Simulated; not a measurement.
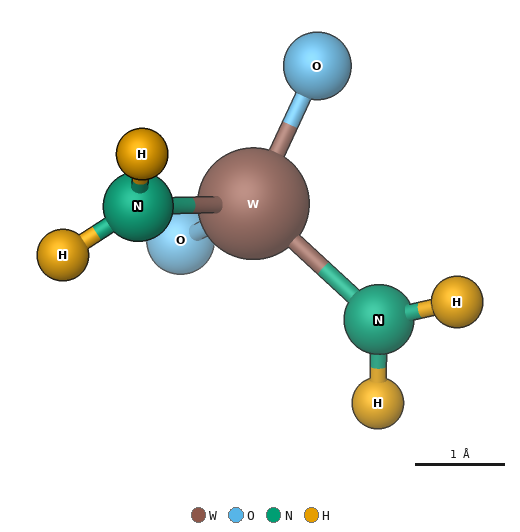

**Figure 1.** The input geometry (ball-and-stick view, seen at a tilt). Sticks mark near contacts. Bond lengths as drawn: H–N 1.02 Å, N–W 1.96 Å and O–W 1.72 Å.

Molecular dynamics, with input and output: WN2H4O2

System: WN2H4O2 (WO2(NH2)2).
Method: RKS PBE-d4/def2-SVP.

The geometry comes from this level: B3LYP-D4/def2-SVP.

### What the program printed
```
Functional definition: PBE
  name "PBE"
  cite "Perdew, Burke & Ernzerhof, Phys. Rev. Lett. 77, 3865 (1996) doi:10.1103/PhysRevLett.77.3865"
  parent pbe
  parameter kappa = 0.804
  parameter beta = 0.06672455060314922
  exchange = pbe_x(kappa = kappa, mu = beta*pi^2/3)
  correlation = pbe_c(beta = beta)
these checks for a lower state are left out or cut short: starts
1169 factors; their error is unknown
mean field evaluation 1: about -8930.2632 eV, gradient 1.2e2 eV
mean field evaluation 2: about -8706.5429 eV, gradient 3.2e2 eV
mean field evaluation 4: about -8956.1466 eV, gradient 3.0e1 eV
mean field evaluation 8: about -8958.0038 eV, gradient 3.2e-1 eV
mean field evaluation 16: about -8957.9399 eV, gradient 1.5e-3 eV
mean field -8957.93991524 eV, -329.1982199753 hartree, gradient 2.0e-5 eV, S^2 0.000000; 0 other end points of the search recorded, 0 dependent functions left out
the calculation of the forces begins
reference -8957.93998346 eV, -329.1982224823 hartree; 24, 24 occupied and 84, 84 virtual orbitals, 1169 factors
md step     0: t =     0.00 fs  T =   622.2 K  F+E_penalty+E_count = -8958.14272510 eV  E_kin = 0.723856 eV  (31 SCF iters)
these checks for a lower state are left out or cut short: starts, cluster_reference, orbital_swaps, neighbouring_geometries, increment
1169 factors; their error is unknown
mean field -8957.91479258 eV, -329.1972967345 hartree, gradient 2.3e-5 eV, S^2 0.000000; 0 other end points of the search recorded, 0 dependent functions left out
[... from here on the field's lines of each further geometry are left out, up to the last ...]
md step     1: t =     0.50 fs  T =   579.1 K  F+E_penalty+E_count = -8958.11796726 eV  E_kin = 0.673660 eV  (33 SCF iters, 11 dispersion substeps)
md step     2: t =     1.00 fs  T =   532.7 K  F+E_penalty+E_count = -8958.07133907 eV  E_kin = 0.619748 eV  (33 SCF iters, 11 dispersion substeps)
md step     3: t =     1.50 fs  T =   484.9 K  F+E_penalty+E_count = -8958.02188023 eV  E_kin = 0.564107 eV  (33 SCF iters, 11 dispersion substeps)
md step     4: t =     2.00 fs  T =   427.9 K  F+E_penalty+E_count = -8957.99101100 eV  E_kin = 0.497792 eV  (34 SCF iters, 11 dispersion substeps)
md step     5: t =     2.50 fs  T =   447.3 K  F+E_penalty+E_count = -8957.98469607 eV  E_kin = 0.520411 eV  (33 SCF iters, 11 dispersion substeps)
md step     6: t =     3.00 fs  T =   462.2 K  F+E_penalty+E_count = -8957.99231308 eV  E_kin = 0.537746 eV  (33 SCF iters, 11 dispersion substeps)
md step     7: t =     3.50 fs  T =   493.9 K  F+E_penalty+E_count = -8957.99870444 eV  E_kin = 0.574528 eV  (34 SCF iters, 11 dispersion substeps)
md step     8: t =     4.00 fs  T =   509.4 K  F+E_penalty+E_count = -8957.99197500 eV  E_kin = 0.592663 eV  (34 SCF iters, 11 dispersion substeps)
md step     9: t =     4.50 fs  T =   495.1 K  F+E_penalty+E_count = -8957.96565360 eV  E_kin = 0.575999 eV  (34 SCF iters, 11 dispersion substeps)
md step    10: t =     5.00 fs  T =   440.0 K  F+E_penalty+E_count = -8957.92192349 eV  E_kin = 0.511868 eV  (33 SCF iters, 11 dispersion substeps)
md step    11: t =     5.50 fs  T =   431.8 K  F+E_penalty+E_count = -8957.86936962 eV  E_kin = 0.502352 eV  (33 SCF iters, 11 dispersion substeps)
md step    12: t =     6.00 fs  T =   387.2 K  F+E_penalty+E_count = -8957.81470478 eV  E_kin = 0.450452 eV  (34 SCF iters, 11 dispersion substeps)
md step    13: t =     6.50 fs  T =   338.9 K  F+E_penalty+E_count = -8957.77319293 eV  E_kin = 0.394277 eV  (34 SCF iters, 11 dispersion substeps)
md step    14: t =     7.00 fs  T =   333.8 K  F+E_penalty+E_count = -8957.75445697 eV  E_kin = 0.388367 eV  (33 SCF iters, 11 dispersion substeps)
the calculation of the forces begins
reference -8957.55344982 eV, -329.1840176330 hartree; 24, 24 occupied and 84, 84 virtual orbitals, 1169 factors
these checks for a lower state are left out or cut short: starts
1169 factors; their error is unknown
mean field evaluation 128: about -8957.6182 eV, gradient 2.2e-1 eV
mean field -8957.55338225 eV, -329.1840151500 hartree, gradient 2.2e-5 eV, S^2 0.000000; 0 other end points of the search recorded, 0 dependent functions left out
the calculation of the forces begins
reference -8957.55344982 eV, -329.1840176330 hartree; 24, 24 occupied and 84, 84 virtual orbitals, 1169 factors
md step    15: t =     7.50 fs  T =   332.5 K  F+E_penalty+E_count = -8957.75761625 eV  E_kin = 0.386824 eV  (13 SCF iters, 11 dispersion substeps)
```

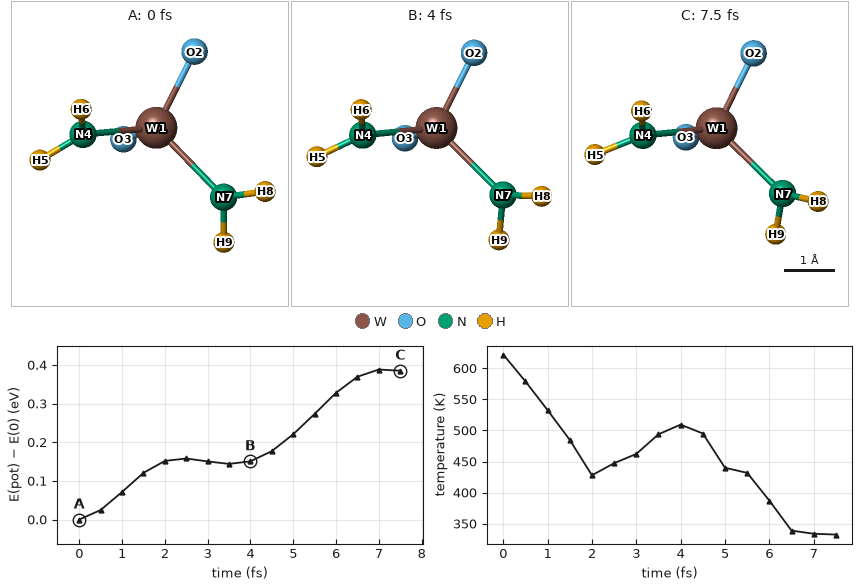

**Figure 2.** Frames of the molecular dynamics (ball-and-stick, seen at a tilt) above the curves, on which the letters mark them. The trajectory kept here has 16 frames over 7.5 fs. The temperature starts at 622 K, ranges from 333 to 622 K and averages 409 K over the second half. The potential energy ends 0.385 eV above its first value. After an unweighted best fit of the last frame on the first, the root-mean-square displacement is 0.13 Å, and H8 has moved furthest (0.23 Å).

```
Total energy: -8957.75768382 eV, -329.1915230941 hartree
Atom 0 at     0.532583    -0.002259     0.367880 Å, force    -0.871653     2.707691    -1.265029 eV/Å
Atom 1 at     0.519351    -0.013598     2.050508 Å, force    -0.183011     0.022966     3.008849 eV/Å
Atom 2 at     2.129891    -0.031340    -0.226510 Å, force     1.575978    -0.147307    -0.822986 eV/Å
Atom 3 at    -0.414547     1.641668    -0.257147 Å, force    -0.104868     0.769126    -0.200660 eV/Å
Atom 4 at    -0.111477     2.276285    -1.036388 Å, force    -0.161609    -0.736151     0.648834 eV/Å
Atom 5 at    -1.170263     2.140967     0.266112 Å, force     0.616421    -0.525079    -0.272723 eV/Å
Atom 6 at    -0.355721    -1.564258    -0.198535 Å, force    -2.932914    -1.745869     0.790803 eV/Å
Atom 7 at    -1.302260    -1.999476     0.049981 Å, force     1.680395     0.694862    -0.304900 eV/Å
Atom 8 at     0.005373    -1.925675    -1.045358 Å, force     0.381260    -1.040239    -1.582188 eV/Å
Dipole moment:    -0.819474     0.012528    -0.569003 e Å
Checks for a lower state left out: starts
```

### Trajectory as extended XYZ (Å, eV, eV/Å), 16 frames, from step=0 to step=15
```
9
Properties=species:S:1:pos:R:3:forces:R:3 step=0 time_fs=0.0 energy=-8958.14272 temperature=622.2
W     0.5372    0.0008    0.3702   -0.5004  -0.0005  -0.3448
O     0.4850    0.0039    2.0925    0.0141   0.0015   0.5962
O     2.1281    0.0000   -0.2915    0.5622  -0.0008  -0.1991
N    -0.3669    1.6205   -0.2561    0.1009  -0.1861   0.0705
H    -0.1282    2.1184   -1.1106    0.0697   0.1399  -0.2500
H    -1.0805    2.1205    0.2692   -0.2089   0.1407   0.1535
N    -0.3667   -1.6216   -0.2495    0.1016   0.1865   0.0690
H    -1.0793   -2.1202    0.2784   -0.2086  -0.1402   0.1542
H    -0.1287   -2.1223   -1.1026    0.0693  -0.1410  -0.2496
9
Properties=species:S:1:pos:R:3:forces:R:3 step=1 time_fs=0.5 energy=-8958.11797 temperature=579.1
W     0.5375    0.0004    0.3700   -0.6800   0.2002  -0.4278
O     0.4865    0.0017    2.0887    0.0071   0.0070   0.7913
O     2.1266   -0.0029   -0.2870    0.7427  -0.0103  -0.2810
N    -0.3718    1.6230   -0.2571    0.3367  -0.6396   0.2112
H    -0.1292    2.1284   -1.0953    0.1915   0.3244  -0.6052
H    -1.0753    2.1196    0.2669   -0.5143   0.3332   0.4023
N    -0.3677   -1.6164   -0.2453    0.7034   0.1002  -0.8763
H    -1.0839   -2.1070    0.2575   -0.6767  -0.4724   0.4793
H    -0.1124   -2.1154   -1.1128   -0.1106   0.1572   0.3061
9
Properties=species:S:1:pos:R:3:forces:R:3 step=2 time_fs=1.0 energy=-8958.07134 temperature=532.7
W     0.5378    0.0001    0.3698   -0.8467   0.4002  -0.5134
O     0.4882   -0.0003    2.0850   -0.0009   0.0126   0.9875
O     2.1252   -0.0056   -0.2825    0.9159  -0.0211  -0.3596
N    -0.3762    1.6255   -0.2584    0.5099  -1.0249   0.3477
H    -0.1303    2.1381   -1.0824    0.3012   0.4902  -0.9047
H    -1.0723    2.1193    0.2650   -0.7480   0.4789   0.5987
N    -0.3684   -1.6116   -0.2409    1.2812   0.0520  -1.6917
H    -1.0900   -2.0940    0.2376   -1.1286  -0.7814   0.7550
H    -0.0963   -2.1075   -1.1223   -0.2840   0.3934   0.7805
9
Properties=species:S:1:pos:R:3:forces:R:3 step=3 time_fs=1.5 energy=-8958.02188 temperature=484.9
W     0.5379   -0.0002    0.3697   -0.9899   0.5995  -0.5965
O     0.4899   -0.0022    2.0815   -0.0106   0.0180   1.1846
O     2.1239   -0.0080   -0.2778    1.0790  -0.0336  -0.4344
N    -0.3800    1.6279   -0.2594    0.6172  -1.2641   0.4218
H    -0.1315    2.1489   -1.0724    0.3751   0.5846  -1.0750
H    -1.0717    2.1199    0.2640   -0.8879   0.5591   0.7245
N    -0.3688   -1.6067   -0.2367    1.7161  -0.0124  -2.2799
H    -1.0987   -2.0815    0.2195   -1.4667  -1.0003   0.9244
H    -0.0806   -2.0983   -1.1292   -0.4325   0.5491   1.1305
9
Properties=species:S:1:pos:R:3:forces:R:3 step=4 time_fs=2.0 energy=-8957.99101 temperature=427.9
W     0.5378   -0.0005    0.3696   -1.0990   0.7994  -0.6879
O     0.4915   -0.0038    2.0779   -0.0215   0.0221   1.3918
O     2.1229   -0.0103   -0.2732    1.2216  -0.0457  -0.5012
N    -0.3836    1.6301   -0.2597    0.6912  -1.3341   0.3846
H    -0.1321    2.1601   -1.0661    0.3875   0.5750  -1.0643
H    -1.0739    2.1203    0.2647   -0.9396   0.5843   0.7755
N    -0.3686   -1.6016   -0.2328    1.8456  -0.1895  -2.5644
H    -1.1109   -2.0726    0.2040   -1.5449  -1.0396   0.9222
H    -0.0664   -2.0878   -1.1326   -0.5410   0.6281   1.3437
9
Properties=species:S:1:pos:R:3:forces:R:3 step=5 time_fs=2.5 energy=-8957.98470 temperature=447.3
W     0.5375   -0.0007    0.3696   -1.1811   0.9973  -0.7828
O     0.4935   -0.0052    2.0744   -0.0335   0.0252   1.6010
O     2.1222   -0.0124   -0.2688    1.3412  -0.0567  -0.5602
N    -0.3875    1.6321   -0.2599    0.7034  -1.2317   0.2841
H    -0.1308    2.1719   -1.0631    0.3456   0.4715  -0.9011
H    -1.0788    2.1222    0.2664   -0.8773   0.5358   0.7332
N    -0.3681   -1.5968   -0.2290    1.6367  -0.5011  -2.5747
H    -1.1269   -2.0680    0.1915   -1.3172  -0.8861   0.7499
H    -0.0532   -2.0760   -1.1333   -0.6178   0.6458   1.4506
9
Properties=species:S:1:pos:R:3:forces:R:3 step=6 time_fs=3.0 energy=-8957.99231 temperature=462.2
W     0.5372   -0.0008    0.3695   -1.2433   1.1984  -0.8668
O     0.4959   -0.0065    2.0711   -0.0462   0.0269   1.8038
O     2.1217   -0.0145   -0.2644    1.4486  -0.0676  -0.6159
N    -0.3910    1.6339   -0.2599    0.5991  -0.9615   0.2034
H    -0.1282    2.1856   -1.0610    0.2728   0.3065  -0.6519
H    -1.0867    2.1269    0.2695   -0.6709   0.3861   0.5807
N    -0.3671   -1.5920   -0.2252    1.1785  -0.8911  -2.3975
H    -1.1461   -2.0653    0.1818   -0.8750  -0.6074   0.4822
H    -0.0414   -2.0628   -1.1310   -0.6637   0.6098   1.4620
9
Properties=species:S:1:pos:R:3:forces:R:3 step=7 time_fs=3.5 energy=-8957.99870 temperature=493.9
W     0.5368   -0.0010    0.3695   -1.2852   1.4000  -0.9434
O     0.4987   -0.0078    2.0678   -0.0605   0.0266   2.0034
O     2.1213   -0.0167   -0.2598    1.5471  -0.0783  -0.6694
N    -0.3943    1.6353   -0.2596    0.4523  -0.5576   0.0769
H    -0.1249    2.2005   -1.0611    0.1614   0.0668  -0.3034
H    -1.0971    2.1322    0.2731   -0.3888   0.1853   0.3698
N    -0.3655   -1.5876   -0.2218    0.5836  -1.2790  -2.0971
H    -1.1675   -2.0624    0.1735   -0.3354  -0.2834   0.1921
H    -0.0306   -2.0489   -1.1255   -0.6746   0.5197   1.3712
9
Properties=species:S:1:pos:R:3:forces:R:3 step=8 time_fs=4.0 energy=-8957.99198 temperature=509.4
W     0.5363   -0.0013    0.3694   -1.3142   1.5969  -1.0151
O     0.5018   -0.0091    2.0648   -0.0765   0.0246   2.1977
O     2.1212   -0.0187   -0.2550    1.6345  -0.0887  -0.7207
N    -0.3976    1.6365   -0.2588    0.3151  -0.1057  -0.0934
H    -0.1210    2.2154   -1.0632    0.0224  -0.2150   0.0991
H    -1.1097    2.1366    0.2766   -0.0911  -0.0186   0.1457
N    -0.3635   -1.5839   -0.2188   -0.1071  -1.6105  -1.6790
H    -1.1911   -2.0592    0.1656    0.2560   0.0523  -0.0929
H    -0.0216   -2.0333   -1.1172   -0.6391   0.3647   1.1586
9
Properties=species:S:1:pos:R:3:forces:R:3 step=9 time_fs=4.5 energy=-8957.96565 temperature=495.1
W     0.5358   -0.0017    0.3692   -1.3123   1.7881  -1.0784
O     0.5048   -0.0100    2.0618   -0.0929   0.0216   2.3765
O     2.1216   -0.0207   -0.2502    1.6929  -0.0987  -0.7619
N    -0.4007    1.6374   -0.2578    0.1388   0.3410  -0.2074
H    -0.1182    2.2302   -1.0647   -0.1018  -0.4735   0.4506
H    -1.1239    2.1408    0.2802    0.2280  -0.2361  -0.0872
N    -0.3614   -1.5807   -0.2159   -0.8277  -1.8447  -1.1707
H    -1.2147   -2.0560    0.1576    0.8151   0.3547  -0.3272
H    -0.0158   -2.0170   -1.1058   -0.5399   0.1475   0.8058
9
Properties=species:S:1:pos:R:3:forces:R:3 step=10 time_fs=5.0 energy=-8957.92192 temperature=440.0
W     0.5353   -0.0019    0.3689   -1.2701   1.9694  -1.1499
O     0.5077   -0.0109    2.0589   -0.1089   0.0181   2.5468
O     2.1226   -0.0225   -0.2459    1.7109  -0.1081  -0.7869
N    -0.4036    1.6382   -0.2568   -0.0276   0.7051  -0.2716
H    -0.1166    2.2445   -1.0636   -0.1880  -0.6768   0.7005
H    -1.1377    2.1444    0.2823    0.4958  -0.4219  -0.2702
N    -0.3595   -1.5776   -0.2132   -1.4884  -1.9484  -0.6175
H    -1.2362   -2.0518    0.1479    1.2619   0.5815  -0.4838
H    -0.0116   -1.9998   -1.0922   -0.3856  -0.1189   0.3326
9
Properties=species:S:1:pos:R:3:forces:R:3 step=11 time_fs=5.5 energy=-8957.86937 temperature=431.8
W     0.5348   -0.0020    0.3688   -1.2125   2.1397  -1.2228
O     0.5104   -0.0116    2.0562   -0.1247   0.0149   2.7092
O     2.1237   -0.0240   -0.2417    1.7101  -0.1174  -0.8044
N    -0.4061    1.6391   -0.2559   -0.1495   0.9371  -0.2886
H    -0.1146    2.2564   -1.0600   -0.2367  -0.8028   0.8366
H    -1.1490    2.1470    0.2828    0.6806  -0.5506  -0.3872
N    -0.3578   -1.5747   -0.2108   -2.0640  -1.9280  -0.0443
H    -1.2555   -2.0454    0.1343    1.5810   0.7277  -0.5625
H    -0.0080   -1.9812   -1.0783   -0.1844  -0.4206  -0.2359
9
Properties=species:S:1:pos:R:3:forces:R:3 step=12 time_fs=6.0 energy=-8957.81471 temperature=387.2
W     0.5343   -0.0021    0.3686   -1.1531   2.3033  -1.2771
O     0.5130   -0.0120    2.0539   -0.1400   0.0135   2.8509
O     2.1250   -0.0256   -0.2376    1.7057  -0.1268  -0.8205
N    -0.4084    1.6398   -0.2556   -0.2106   1.0587  -0.2959
H    -0.1122    2.2652   -1.0558   -0.2652  -0.8745   0.9047
H    -1.1578    2.1479    0.2815    0.7843  -0.6207  -0.4459
N    -0.3565   -1.5717   -0.2084   -2.5439  -1.8491   0.4779
H    -1.2725   -2.0368    0.1167    1.7878   0.8077  -0.5756
H    -0.0046   -1.9623   -1.0654    0.0351  -0.7121  -0.8186
9
Properties=species:S:1:pos:R:3:forces:R:3 step=13 time_fs=6.5 energy=-8957.77319 temperature=338.9
W     0.5338   -0.0022    0.3685   -1.0766   2.4580  -1.3126
O     0.5151   -0.0125    2.0521   -0.1542   0.0148   2.9557
O     2.1265   -0.0272   -0.2338    1.6805  -0.1357  -0.8273
N    -0.4107    1.6405   -0.2560   -0.2078   1.0558  -0.2887
H    -0.1115    2.2714   -1.0507   -0.2613  -0.8868   0.8934
H    -1.1636    2.1467    0.2784    0.7926  -0.6276  -0.4361
N    -0.3557   -1.5689   -0.2055   -2.8711  -1.7870   0.8126
H    -1.2865   -2.0262    0.0960    1.8808   0.8294  -0.5302
H    -0.0013   -1.9464   -1.0555    0.2171  -0.9208  -1.2668
9
Properties=species:S:1:pos:R:3:forces:R:3 step=14 time_fs=7.0 energy=-8957.75446 temperature=333.8
W     0.5332   -0.0023    0.3682   -0.9784   2.5957  -1.3125
O     0.5172   -0.0129    2.0510   -0.1684   0.0181   3.0073
O     2.1282   -0.0291   -0.2302    1.6327  -0.1428  -0.8255
N    -0.4128    1.6411   -0.2566   -0.1704   0.9520  -0.2530
H    -0.1117    2.2754   -1.0440   -0.2242  -0.8391   0.8032
H    -1.1676    2.1440    0.2735    0.7326  -0.5925  -0.3756
N    -0.3554   -1.5664   -0.2022   -3.0103  -1.7543   0.9173
H    -1.2966   -2.0135    0.0730    1.8461   0.7919  -0.4318
H     0.0016   -1.9350   -1.0487    0.3403  -1.0290  -1.5293
9
Properties=species:S:1:pos:R:3:forces:R:3 step=15 time_fs=7.5 energy=-8957.75762 temperature=332.5
W     0.5326   -0.0023    0.3679   -0.8717   2.7077  -1.2650
O     0.5194   -0.0136    2.0505   -0.1830   0.0230   3.0088
O     2.1299   -0.0313   -0.2265    1.5760  -0.1473  -0.8230
N    -0.4145    1.6417   -0.2571   -0.1049   0.7691  -0.2007
H    -0.1115    2.2763   -1.0364   -0.1616  -0.7362   0.6488
H    -1.1703    2.1410    0.2661    0.6164  -0.5251  -0.2727
N    -0.3557   -1.5643   -0.1985   -2.9329  -1.7459   0.7908
H    -1.3023   -1.9995    0.0500    1.6804   0.6949  -0.3049
H     0.0054   -1.9257   -1.0454    0.3813  -1.0402  -1.5822
```

The run was set up as follows.

### The input
```yaml
crystal:
  periodic: [false, false, false]
  atoms:
    - {symbol: W, position_ang: [0.537196, 0.000776, 0.370247]}
    - {symbol: O, position_ang: [0.484972, 0.003868, 2.092512]}
    - {symbol: O, position_ang: [2.128103, -0.000009, -0.291526]}
    - {symbol: N, position_ang: [-0.366906, 1.620493, -0.256076]}
    - {symbol: H, position_ang: [-0.128179, 2.118437, -1.110601]}
    - {symbol: H, position_ang: [-1.080462, 2.120544, 0.269222]}
    - {symbol: N, position_ang: [-0.366703, -1.621571, -0.249539]}
    - {symbol: H, position_ang: [-1.079282, -2.120241, 0.278390]}
    - {symbol: H, position_ang: [-0.128727, -2.122308, -1.102639]}
basis:
  gaussian: {orbitals: def2-SVP}
hamiltonian: {xc: {name: PBE}, dispersion: d4}
md: {timestep: 0.5 fs, n_steps: 15, ensemble: nvt_langevin, temperature: 700, initial_velocities: maxwell_boltzmann, friction: 0.01, seed: 594}
scf: {omitted_lower_state_checks: [starts]}
```

Launched with:
```bash
dft run in.yaml --threads 4 --pin off --events-out ev --progress --plain --max-ram 3916MiB
```

### Key numbers

| quantity | value |
| --- | --- |
| outcome | finished |
| mean temperature over the second half | 409 K |
| trajectory | 15 steps, 7.5 fs |
| ensemble | nvt_langevin |
| temperature in the input | 700 K |
| time step | 0.5 fs |
| potential energy (last step) | −8957.7577 eV |
| mean-field energy (last step) | −8957.5534 eV |
| dispersion energy (last step) | −0.2042 eV |
| SCF solution under orbital rotations (last step) | stable |
| largest force (length of the vector) (last step) | 3.504 eV/Å |
| dipole moment (last step) | 4.79 D |
| hardware | 4 threads of Arm Neoverse V1, 95 GiB of memory available, shared host |
| wall time | 21 s (CPU time 79 s) |
| peak memory | 0.16 GiB |

### Remarks

So short a trajectory is not equilibrated. The logged temperature at the start can lie below the typed one, since it is counted over all degrees of freedom. The temperature stays far from the 700 K of the thermostat over the second half: the run isn't equilibrated.
